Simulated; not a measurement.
**C6H8BN: single points with varied inputs**

Aim: run C6H8BN under a spread of inputs, and see what each costs and gives.

Program: an electronic-structure code, Gaussian basis. Level of theory: the settings change from run to run. These are calculated values, not measurements.

1 further run of the same task is left out (it didn't finish). Runs told in other sessions of the task aren't counted.

## (1) The molecule

An earlier PBE0-D4 in a triple-zeta def2 set relaxation fixed the geometry.

SMILES `BNc1ccccc1`, 16 atoms, charge 0, spin multiplicity 1.

Atoms are counted from 1 here; the program's logs count them from 0.

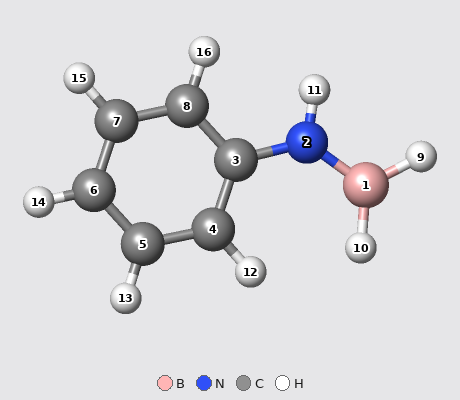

The structure; boron pink, nitrogen blue, carbon grey, hydrogen white; atoms are numbered from 1 in the order of the file.

Geometry (Å):

```mol
C6H8BN
  3D, bonds by distance, orders not assigned

 16 16  0  0  0  0  0  0  0  0999 V2000
    2.4267   -0.1538    1.5613 B   0  0
    1.0766   -0.4717    1.4229 N   0  0
    0.1657   -0.1710    0.3975 C   0  0
    0.5350    0.5546   -0.7321 C   0  0
   -0.3991    0.8261   -1.7162 C   0  0
   -1.7097    0.3845   -1.5975 C   0  0
   -2.0785   -0.3377   -0.4740 C   0  0
   -1.1492   -0.6132    0.5152 C   0  0
    2.9814   -0.5345    2.5491 H   0  0
    2.9986    0.4730    0.7223 H   0  0
    0.6481   -1.0056    2.1644 H   0  0
    1.5534    0.9043   -0.8371 H   0  0
   -0.0961    1.3922   -2.5897 H   0  0
   -2.4342    0.6016   -2.3729 H   0  0
   -3.0971   -0.6915   -0.3625 H   0  0
   -1.4446   -1.1797    1.3933 H   0  0
  1  2  8  0
  2  3  8  0
  3  4  8  0
  4  5  8  0
  5  6  8  0
  6  7  8  0
  7  8  8  0
  1  9  8  0
  1 10  8  0
  2 11  8  0
  4 12  8  0
  5 13  8  0
  6 14  8  0
  7 15  8  0
  8 16  8  0
  3  8  8  0
M  END
```

## (2) B2GP-PLYP/cc-pVDZ

Contents of in.yaml:

```yaml
crystal:
  periodic: [false, false, false]
  atoms:
    - {symbol: B, position_ang: [2.426685, -0.153816, 1.561337]}
    - {symbol: N, position_ang: [1.076578, -0.471729, 1.422949]}
    - {symbol: C, position_ang: [0.165689, -0.171009, 0.397536]}
    - {symbol: C, position_ang: [0.534986, 0.554559, -0.732082]}
    - {symbol: C, position_ang: [-0.399111, 0.826118, -1.716180]}
    - {symbol: C, position_ang: [-1.709674, 0.384494, -1.597457]}
    - {symbol: C, position_ang: [-2.078524, -0.337741, -0.473966]}
    - {symbol: C, position_ang: [-1.149202, -0.613246, 0.515171]}
    - {symbol: H, position_ang: [2.981449, -0.534454, 2.549140]}
    - {symbol: H, position_ang: [2.998630, 0.472993, 0.722302]}
    - {symbol: H, position_ang: [0.648111, -1.005619, 2.164440]}
    - {symbol: H, position_ang: [1.553382, 0.904345, -0.837071]}
    - {symbol: H, position_ang: [-0.096087, 1.392188, -2.589742]}
    - {symbol: H, position_ang: [-2.434187, 0.601643, -2.372927]}
    - {symbol: H, position_ang: [-3.097053, -0.691536, -0.362476]}
    - {symbol: H, position_ang: [-1.444575, -1.179687, 1.393323]}
basis:
  gaussian: {orbitals: cc-pVDZ}
hamiltonian: {xc: {name: B2GP-PLYP}}
output: {forces: true}
```

Started as:

```console
> dft run in.yaml --threads 4 --pin off --events-out ev --progress --plain --max-ram 11315MiB
```

The program printed, shortened:

```text
Functional definition: B2GP-PLYP
  name "B2GP-PLYP"
  cite "Karton, Tarnopolsky, Lamère, Schatz & Martin, J. Phys. Chem. A 112, 12868 (2008) doi:10.1021/jp801805p"
  cite "Becke, Phys. Rev. A 38, 3098 (1988) doi:10.1103/PhysRevA.38.3098"
  cite "Lee, Yang & Parr, Phys. Rev. B 37, 785 (1988) doi:10.1103/PhysRevB.37.785"
[...]
1403 factors; integrals over basis functions are off by at most 9.5e-4 eV
[...]
mean field -8496.61504132 eV, -312.2448435559 hartree, gradient 2.8e-6 eV, S^2 0.000000; 0 other end points of the search recorded, 0 dependent functions left out
8 core orbitals not correlated: weight in the atoms' cores, before any rotation towards them, 1.000 or more for the frozen orbitals, at most 0.000 for the correlated occupied ones
reference -8496.61517804 eV, -312.2448485802 hartree; 20, 20 occupied and 124, 124 virtual orbitals, 1403 factors
second order -32.64954581 eV of doubles, -0.00000000 eV of singles
[...]
Total energy: -8508.36901453 eV, -312.6767941043 hartree
Atom 0 at     2.426685    -0.153816     1.561337 Å, force     0.158745     0.024021     0.032785 eV/Å
Atom 1 at     1.076578    -0.471729     1.422949 Å, force     0.071830    -0.043310     0.118119 eV/Å
Atom 2 at     0.165689    -0.171009     0.397536 Å, force     0.082121    -0.033187     0.097489 eV/Å
Atom 3 at     0.534986     0.554559    -0.732082 Å, force     0.346302     0.104625    -0.008910 eV/Å
Atom 4 at    -0.399111     0.826118    -1.716180 Å, force     0.075053     0.187861    -0.303883 eV/Å
Atom 5 at    -1.709674     0.384494    -1.597457 Å, force    -0.234426     0.071616    -0.252914 eV/Å
Atom 6 at    -2.078524    -0.337741    -0.473966 Å, force    -0.358546    -0.107822     0.008705 eV/Å
Atom 7 at    -1.149202    -0.613246     0.515171 Å, force    -0.051435    -0.170089     0.282099 eV/Å
Atom 8 at     2.981449    -0.534454     2.549140 Å, force     0.088907    -0.056141     0.145421 eV/Å
Atom 9 at     2.998630     0.472993     0.722302 Å, force     0.074083     0.082924    -0.103857 eV/Å
Atom 10 at     0.648111    -1.005619     2.164440 Å, force    -0.064525    -0.110030     0.173041 eV/Å
Atom 11 at     1.553382     0.904345    -0.837071 Å, force     0.210067     0.079721    -0.035127 eV/Å
Atom 12 at    -0.096087     1.392188    -2.589742 Å, force     0.070945     0.129796    -0.199478 eV/Å
Atom 13 at    -2.434187     0.601643    -2.372927 Å, force    -0.169173     0.050364    -0.180219 eV/Å
Atom 14 at    -3.097053    -0.691536    -0.362476 Å, force    -0.233537    -0.082616     0.028306 eV/Å
Atom 15 at    -1.444575    -1.179687     1.393323 Å, force    -0.066412    -0.127733     0.198424 eV/Å
Dipole moment:    -0.290419    -0.099679     0.027186 e Å
```

Wall time 7.5 s (4 threads of Arm Neoverse V2, shared host).

Largest force 0.375 eV/Å, dipole 1.48 D.

## (3) wPBEh/def2-SVPD

This run has finite nuclei, high accuracy.

in.yaml, as its differences from that of step 2:

```diff
@@ -20,4 +20,4 @@
 basis:
-  gaussian: {orbitals: cc-pVDZ}
-hamiltonian: {xc: {name: B2GP-PLYP}}
-output: {forces: true}
+  gaussian: {orbitals: def2-SVPD, nuclear_model: gaussian}
+hamiltonian: {xc: {name: wPBEh}}
+accuracy: high
```

Launched as before.

The program printed, shortened:

```text
Functional definition: wPBEh
  name "wPBEh"
  cite "Heyd, Scuseria & Ernzerhof, J. Chem. Phys. 118, 8207 (2003) doi:10.1063/1.1564060"
  cite "Krukau, Vydrov, Izmaylov & Scuseria, J. Chem. Phys. 125, 224106 (2006) doi:10.1063/1.2404663"
  cite "Heyd & Scuseria, J. Chem. Phys. 120, 7274 (2004) doi:10.1063/1.1668634"
  cite "Ernzerhof & Perdew, J. Chem. Phys. 109, 3313 (1998) doi:10.1063/1.476928"
  cite "Perdew, Burke & Ernzerhof, Phys. Rev. Lett. 77, 3865 (1996) doi:10.1103/PhysRevLett.77.3865"
  parent pbe
[...]
4615 factors; integrals over basis functions are off by at most 3.5e-9 eV
183 factors; integrals over basis functions are off by at most 6.3e-10 eV
[...]
mean field -8504.23860003 eV, -312.5250041711 hartree, gradient 9.8e-8 eV, S^2 0.000000; 0 other end points of the search recorded, 0 dependent functions left out
reference -8504.23860580 eV, -312.5250043831 hartree; 28, 28 occupied and 196, 196 virtual orbitals, 4615 factors
Total energy: -8504.23860580 eV, -312.5250043831 hartree
```

It took 15 s on 4 threads of Arm Neoverse V2, shared host; peak memory 1.9 GiB.

## (4) CAM-B3LYP/6-31G*

Options: charge +1, multiplicity 2, atoms shaken by 0.15 Å.

Contents of in.yaml:

```yaml
crystal:
  periodic: [false, false, false]
  atoms:
    - {symbol: B, position_ang: [2.255342, -0.105844, 1.622150]}
    - {symbol: N, position_ang: [0.999445, -0.548394, 1.176316]}
    - {symbol: C, position_ang: [0.343102, 0.050429, 0.410150]}
    - {symbol: C, position_ang: [0.399344, 0.303919, -0.412122]}
    - {symbol: C, position_ang: [-0.653555, 1.071191, -1.693833]}
    - {symbol: C, position_ang: [-1.873661, 0.557795, -1.398812]}
    - {symbol: C, position_ang: [-1.924112, -0.281803, -0.546932]}
    - {symbol: C, position_ang: [-1.183171, -0.557519, 0.305687]}
    - {symbol: H, position_ang: [2.863348, -0.509307, 2.669836]}
    - {symbol: H, position_ang: [3.060385, 0.459958, 0.854699]}
    - {symbol: H, position_ang: [0.438936, -0.893920, 1.954827]}
    - {symbol: H, position_ang: [1.510534, 1.042434, -0.915527]}
    - {symbol: H, position_ang: [0.303037, 1.616091, -2.491189]}
    - {symbol: H, position_ang: [-2.229433, 0.566284, -2.451666]}
    - {symbol: H, position_ang: [-2.971541, -0.809971, -0.419337]}
    - {symbol: H, position_ang: [-1.545137, -0.947212, 1.455489]}
basis:
  gaussian: {orbitals: "6-31G*"}
total_charge: 1
magnetization: {spin_polarized: true, initial_magnetization: 1}
hamiltonian: {xc: {name: CAM-B3LYP}}
```

Launched as before.

The program printed, shortened:

```text
Functional definition: CAM-B3LYP
  name "CAM-B3LYP"
  cite "Yanai, Tew & Handy, Chem. Phys. Lett. 393, 51 (2004) doi:10.1016/j.cplett.2004.06.011"
  cite "Iikura, Tsuneda, Yanai & Hirao, J. Chem. Phys. 115, 3540 (2001) doi:10.1063/1.1383587"
  cite "Becke, Phys. Rev. A 38, 3098 (1988) doi:10.1103/PhysRevA.38.3098"
  cite "Lee, Yang & Parr, Phys. Rev. B 37, 785 (1988) doi:10.1103/PhysRevB.37.785"
  cite "Vosko, Wilk & Nusair, Can. J. Phys. 58, 1200 (1980) doi:10.1139/p80-159"
[...]
  # Exact exchange under (alpha + beta erf(omega r))/r, Becke's under what is left of 1/r.
[...]
1390 factors; integrals over basis functions are off by at most 1.0e-3 eV
449 factors; integrals over basis functions are off by at most 8.0e-6 eV
[...]
mean field -8474.44611022 eV, -311.4301503649 hartree, gradient 2.9e-5 eV, S^2 0.770572; 4 other end points of the search recorded, 0 dependent functions left out
reference -8474.44623276 eV, -311.4301548680 hartree; 28, 27 occupied and 108, 109 virtual orbitals, 1390 factors
Total energy: -8474.44623276 eV, -311.4301548680 hartree
```

Wall time 6 s (4 threads of Arm Neoverse V2, shared host).

⟨S²⟩ 0.771.

## (5) MP2/6-31++G**

Set apart from the defaults: charge -1, multiplicity 2, density fitting with def2-universal-jkfit, the search for lower states set to off.

Contents of in.yaml:

```yaml
crystal:
  periodic: [false, false, false]
  atoms:
    - {symbol: B, position_ang: [2.426685, -0.153816, 1.561337]}
    - {symbol: N, position_ang: [1.076578, -0.471729, 1.422949]}
    - {symbol: C, position_ang: [0.165689, -0.171009, 0.397536]}
    - {symbol: C, position_ang: [0.534986, 0.554559, -0.732082]}
    - {symbol: C, position_ang: [-0.399111, 0.826118, -1.716180]}
    - {symbol: C, position_ang: [-1.709674, 0.384494, -1.597457]}
    - {symbol: C, position_ang: [-2.078524, -0.337741, -0.473966]}
    - {symbol: C, position_ang: [-1.149202, -0.613246, 0.515171]}
    - {symbol: H, position_ang: [2.981449, -0.534454, 2.549140]}
    - {symbol: H, position_ang: [2.998630, 0.472993, 0.722302]}
    - {symbol: H, position_ang: [0.648111, -1.005619, 2.164440]}
    - {symbol: H, position_ang: [1.553382, 0.904345, -0.837071]}
    - {symbol: H, position_ang: [-0.096087, 1.392188, -2.589742]}
    - {symbol: H, position_ang: [-2.434187, 0.601643, -2.372927]}
    - {symbol: H, position_ang: [-3.097053, -0.691536, -0.362476]}
    - {symbol: H, position_ang: [-1.444575, -1.179687, 1.393323]}
basis:
  gaussian: {orbitals: "6-31++G**", fitting: {mean_field: def2-universal-jkfit}}
total_charge: -1
magnetization: {spin_polarized: true, initial_magnetization: 1}
hamiltonian: {xc: {name: HF}}
correlation: {method: mp2}
scf: {lower_state_search: off}
output: {forces: true}
```

The command is unchanged.

The program printed, shortened:

```text
Functional definition: HF
  name "HF"
  cite "Fock, Z. Phys. 61, 126 (1930) doi:10.1007/BF01340294"
  parent pbe
[...]
746 factors; integrals over basis functions are off by at most 2.4e-1 eV
[...]
mean field -8463.31015527 eV, -311.0209115686 hartree, gradient 1.5e-6 eV, S^2 1.098410; 0 other end points of the search recorded, 0 dependent functions left out
8 core orbitals not correlated: weight in the atoms' cores, before any rotation towards them, 1.000 or more for the frozen orbitals, at most 0.000 for the correlated occupied ones
reference -8463.31015527 eV, -311.0209115686 hartree; 21, 20 occupied and 171, 172 virtual orbitals, 746 factors
second order -28.16236127 eV of doubles, -0.00000000 eV of singles
[...]
Total energy: -8491.47251655 eV, -312.0558592563 hartree
Atom 0 at     2.426685    -0.153816     1.561337 Å, force     0.609989     0.099709     0.135084 eV/Å
[...]
Atom 7 at    -1.149202    -0.613246     0.515171 Å, force     0.209366     0.672618    -1.116125 eV/Å
Atom 8 at     2.981449    -0.534454     2.549140 Å, force    -0.079304     0.095576    -0.219906 eV/Å
Atom 9 at     2.998630     0.472993     0.722302 Å, force    -0.024341    -0.066173     0.115899 eV/Å
Atom 10 at     0.648111    -1.005619     2.164440 Å, force    -0.161468    -0.211180     0.305915 eV/Å
Atom 11 at     1.553382     0.904345    -0.837071 Å, force    -0.069341    -0.020875     0.002942 eV/Å
Atom 12 at    -0.096087     1.392188    -2.589742 Å, force    -0.000460    -0.017867     0.032173 eV/Å
Atom 13 at    -2.434187     0.601643    -2.372927 Å, force     0.008551    -0.010759     0.024442 eV/Å
Atom 14 at    -3.097053    -0.691536    -0.362476 Å, force     0.023876    -0.029720     0.066661 eV/Å
Atom 15 at    -1.444575    -1.179687     1.393323 Å, force     0.001657     0.022335    -0.040698 eV/Å
Dipole moment:     1.064661     1.182789    -1.597313 e Å
Checks for a lower state left out: starts, cluster_reference, orbital_swaps, neighbouring_geometries, increment
```

It took 12 s on 4 threads of Arm Neoverse V2, shared host; peak memory 0.79 GiB.

Largest force 2.027 eV/Å, ⟨S²⟩ 1.098. The spin excess of 0.35 shows a contaminated determinant.

## (6) r2SCAN50/aug-pcseg-2

Set apart from the defaults: atoms shaken by 0.08 Å, relativity set to scalar.

Contents of in.yaml:

```yaml
crystal:
  periodic: [false, false, false]
  atoms:
    - {symbol: B, position_ang: [2.454215, -0.144650, 1.448365]}
    - {symbol: N, position_ang: [1.160066, -0.499696, 1.452629]}
    - {symbol: C, position_ang: [0.346873, -0.088915, 0.362070]}
    - {symbol: C, position_ang: [0.543950, 0.578695, -0.793034]}
    - {symbol: C, position_ang: [-0.445862, 0.951708, -1.644663]}
    - {symbol: C, position_ang: [-1.637818, 0.466398, -1.629260]}
    - {symbol: C, position_ang: [-2.103653, -0.450001, -0.464693]}
    - {symbol: C, position_ang: [-1.112838, -0.609158, 0.522475]}
    - {symbol: H, position_ang: [2.867855, -0.500171, 2.499050]}
    - {symbol: H, position_ang: [2.888647, 0.485914, 0.716299]}
    - {symbol: H, position_ang: [0.747059, -1.000604, 2.153875]}
    - {symbol: H, position_ang: [1.487269, 0.985894, -0.838392]}
    - {symbol: H, position_ang: [-0.126574, 1.437609, -2.515048]}
    - {symbol: H, position_ang: [-2.365911, 0.554747, -2.266035]}
    - {symbol: H, position_ang: [-3.061484, -0.769662, -0.338356]}
    - {symbol: H, position_ang: [-1.546399, -1.142671, 1.543920]}
basis:
  gaussian: {orbitals: aug-pcseg-2}
hamiltonian: {xc: {name: r2SCAN50}, pseudopotentials: {relativity: scalar}}
output: {forces: true}
```

Same command.

The program printed, shortened:

```text
Functional definition: r2SCAN50
  name "r2SCAN50"
  cite "Bursch, Neugebauer, Ehlert & Grimme, J. Chem. Phys. 156, 134105 (2022) doi:10.1063/5.0086040"
  cite "Furness, Kaplan, Ning, Perdew & Sun, J. Phys. Chem. Lett. 11, 8208 (2020) doi:10.1021/acs.jpclett.0c02405"
  cite "Furness, Kaplan, Ning, Perdew & Sun, J. Phys. Chem. Lett. 11, 9248 (2020) doi:10.1021/acs.jpclett.0c03077"
  parent r2scan
[...]
2355 factors; their error is unknown
[...]
mean field -8515.87966549 eV, -312.9528054361 hartree, gradient 6.2e-5 eV, S^2 0.000000; 0 other end points of the search recorded, 2 dependent functions left out
[...]
reference -8515.87968157 eV, -312.9528060271 hartree; 28, 28 occupied and 522, 522 virtual orbitals, 2355 factors
Total energy: -8515.87968157 eV, -312.9528060271 hartree
Relativity: scalar
[...]
Atom 6 at    -2.103653    -0.450001    -0.464693 Å, force     7.108655     3.815265    -0.690236 eV/Å
Atom 7 at    -1.112838    -0.609158     0.522475 Å, force    -0.909363    -0.345505     0.674712 eV/Å
Atom 8 at     2.867855    -0.500171     2.499050 Å, force     1.233481     0.086403    -0.131693 eV/Å
Atom 9 at     2.888647     0.485914     0.716299 Å, force     1.895014     2.219451    -2.963447 eV/Å
Atom 10 at     0.747059    -1.000604     2.153875 Å, force    -1.193594    -1.095144     1.343933 eV/Å
Atom 11 at     1.487269     0.985894    -0.838392 Å, force     1.850517     0.830187    -0.940310 eV/Å
Atom 12 at    -0.126574     1.437609    -2.515048 Å, force     0.224294     1.066155    -0.800930 eV/Å
Atom 13 at    -2.365911     0.554747    -2.266035 Å, force    -3.271036     1.192539    -3.890339 eV/Å
Atom 14 at    -3.061484    -0.769662    -0.338356 Å, force    -2.197761    -0.792022     0.078310 eV/Å
Atom 15 at    -1.546399    -1.142671     1.543920 Å, force     1.948112     1.409702    -2.820975 eV/Å
Dipole moment:    -0.218761    -0.071211     0.011543 e Å
```

Wall time 30 s (4 threads of Arm Neoverse V2, shared host); peak memory 2 GiB.

Largest force 8.702 eV/Å, dipole 1.11 D.

## (7) SVWN5/pcseg-2

Contents of in.yaml:

```yaml
crystal:
  periodic: [false, false, false]
  atoms:
    - {symbol: B, position_ang: [2.426685, -0.153816, 1.561337]}
    - {symbol: N, position_ang: [1.076578, -0.471729, 1.422949]}
    - {symbol: C, position_ang: [0.165689, -0.171009, 0.397536]}
    - {symbol: C, position_ang: [0.534986, 0.554559, -0.732082]}
    - {symbol: C, position_ang: [-0.399111, 0.826118, -1.716180]}
    - {symbol: C, position_ang: [-1.709674, 0.384494, -1.597457]}
    - {symbol: C, position_ang: [-2.078524, -0.337741, -0.473966]}
    - {symbol: C, position_ang: [-1.149202, -0.613246, 0.515171]}
    - {symbol: H, position_ang: [2.981449, -0.534454, 2.549140]}
    - {symbol: H, position_ang: [2.998630, 0.472993, 0.722302]}
    - {symbol: H, position_ang: [0.648111, -1.005619, 2.164440]}
    - {symbol: H, position_ang: [1.553382, 0.904345, -0.837071]}
    - {symbol: H, position_ang: [-0.096087, 1.392188, -2.589742]}
    - {symbol: H, position_ang: [-2.434187, 0.601643, -2.372927]}
    - {symbol: H, position_ang: [-3.097053, -0.691536, -0.362476]}
    - {symbol: H, position_ang: [-1.444575, -1.179687, 1.393323]}
basis:
  gaussian: {orbitals: pcseg-2}
hamiltonian: {xc: {name: SVWN5}}
output: {forces: true}
```

Launched as before.

The program printed, shortened:

```text
Functional definition: SVWN5
  name "SVWN5"
  cite "Dirac, Proc. Camb. Phil. Soc. 26, 376 (1930) doi:10.1017/S0305004100016108"
  cite "Slater, Phys. Rev. 81, 385 (1951) doi:10.1103/PhysRev.81.385"
  cite "Vosko, Wilk & Nusair, Can. J. Phys. 58, 1200 (1980) doi:10.1139/p80-159"
[...]
1706 factors; their error is unknown
[...]
mean field -8444.34431472 eV, -310.3239297839 hartree, gradient 1.2e-5 eV, S^2 0.000000; 0 other end points of the search recorded, 0 dependent functions left out
[...]
reference -8444.34437471 eV, -310.3239319886 hartree; 28, 28 occupied and 324, 324 virtual orbitals, 1706 factors
Total energy: -8444.34437471 eV, -310.3239319886 hartree
Atom 0 at     2.426685    -0.153816     1.561337 Å, force    -0.332678    -0.084944    -0.029980 eV/Å
Atom 1 at     1.076578    -0.471729     1.422949 Å, force     0.260131     0.377138    -0.542571 eV/Å
[...]
Atom 6 at    -2.078524    -0.337741    -0.473966 Å, force     0.347079     0.110053    -0.018666 eV/Å
Atom 7 at    -1.149202    -0.613246     0.515171 Å, force     0.107297     0.208233    -0.325411 eV/Å
Atom 8 at     2.981449    -0.534454     2.549140 Å, force     0.062947    -0.069118     0.155442 eV/Å
Atom 9 at     2.998630     0.472993     0.722302 Å, force     0.051113     0.123008    -0.189692 eV/Å
Atom 10 at     0.648111    -1.005619     2.164440 Å, force    -0.251416    -0.282232     0.386359 eV/Å
Atom 11 at     1.553382     0.904345    -0.837071 Å, force     0.386276     0.107201     0.007425 eV/Å
Atom 12 at    -0.096087     1.392188    -2.589742 Å, force     0.092446     0.174056    -0.269011 eV/Å
Atom 13 at    -2.434187     0.601643    -2.372927 Å, force    -0.224262     0.066752    -0.238998 eV/Å
Atom 14 at    -3.097053    -0.691536    -0.362476 Å, force    -0.313388    -0.108003     0.032771 eV/Å
Atom 15 at    -1.444575    -1.179687     1.393323 Å, force    -0.075656    -0.181922     0.292367 eV/Å
Dipole moment:    -0.300391    -0.098038     0.019044 e Å
```

Wall time 2.8 s (4 threads of Arm Neoverse V2, shared host).

Largest force 0.710 eV/Å, dipole 1.52 D.

## (8) RPA/cc-pVTZ

This run has atoms shaken by 0.15 Å, the search for lower states set to full.

Contents of in.yaml:

```yaml
crystal:
  periodic: [false, false, false]
  atoms:
    - {symbol: B, position_ang: [2.584885, -0.060377, 1.871618]}
    - {symbol: N, position_ang: [0.920379, -0.449512, 1.352813]}
    - {symbol: C, position_ang: [-0.052515, -0.188866, 0.530912]}
    - {symbol: C, position_ang: [0.545611, 0.401150, -0.581494]}
    - {symbol: C, position_ang: [-0.636383, 0.987313, -1.643698]}
    - {symbol: C, position_ang: [-1.444703, 0.166634, -1.863820]}
    - {symbol: C, position_ang: [-1.996682, -0.237210, -0.742538]}
    - {symbol: C, position_ang: [-1.180443, -0.366902, 0.567593]}
    - {symbol: H, position_ang: [2.847799, -0.468094, 2.556690]}
    - {symbol: H, position_ang: [3.097518, 0.503156, 0.671104]}
    - {symbol: H, position_ang: [0.663134, -0.629040, 2.022314]}
    - {symbol: H, position_ang: [1.406812, 0.846916, -0.742478]}
    - {symbol: H, position_ang: [-0.108523, 1.534698, -2.699361]}
    - {symbol: H, position_ang: [-2.343530, 0.835400, -2.574808]}
    - {symbol: H, position_ang: [-3.183914, -1.012677, -0.494555]}
    - {symbol: H, position_ang: [-1.524515, -1.187327, 1.382350]}
basis:
  gaussian: {orbitals: cc-pVTZ}
hamiltonian: {xc: {name: HF}}
correlation: {method: rpa}
scf: {lower_state_search: full}
```

The command is unchanged.

The program printed:

```text
Functional definition: HF
  name "HF"
  cite "Fock, Z. Phys. 61, 126 (1930) doi:10.1007/BF01340294"
  parent pbe
  exchange = exact_x
  correlation = 0
2015 factors; integrals over basis functions are off by at most 1.1e-3 eV
mean field evaluation 1: about -8435.8214 eV, gradient 5.5e1 eV
mean field evaluation 2: about -8436.4301 eV, gradient 5.5e1 eV
mean field evaluation 4: about -8444.2844 eV, gradient 8.5e0 eV
mean field evaluation 8: about -8444.5138 eV, gradient 8.1e-1 eV
mean field evaluation 16: about -8444.5178 eV, gradient 1.3e-5 eV
mean field -8444.51778189 eV, -310.3303045848 hartree, gradient 2.5e-6 eV, S^2 0.000000; 0 other end points of the search recorded, 0 dependent functions left out; unrestricted orbitals would lower it
8 core orbitals not correlated: weight in the atoms' cores, before any rotation towards them, 1.000 or more for the frozen orbitals, at most 0.000 for the correlated occupied ones
reference -8444.51778189 eV, -310.3303045848 hartree; 20, 20 occupied and 324, 324 virtual orbitals, 2015 factors
Total energy: -8485.35186031 eV, -311.8309292885 hartree
```

It took 11 s on 4 threads of Arm Neoverse V2, shared host; peak memory 1.2 GiB.

(Continued in part 2 of 2.)
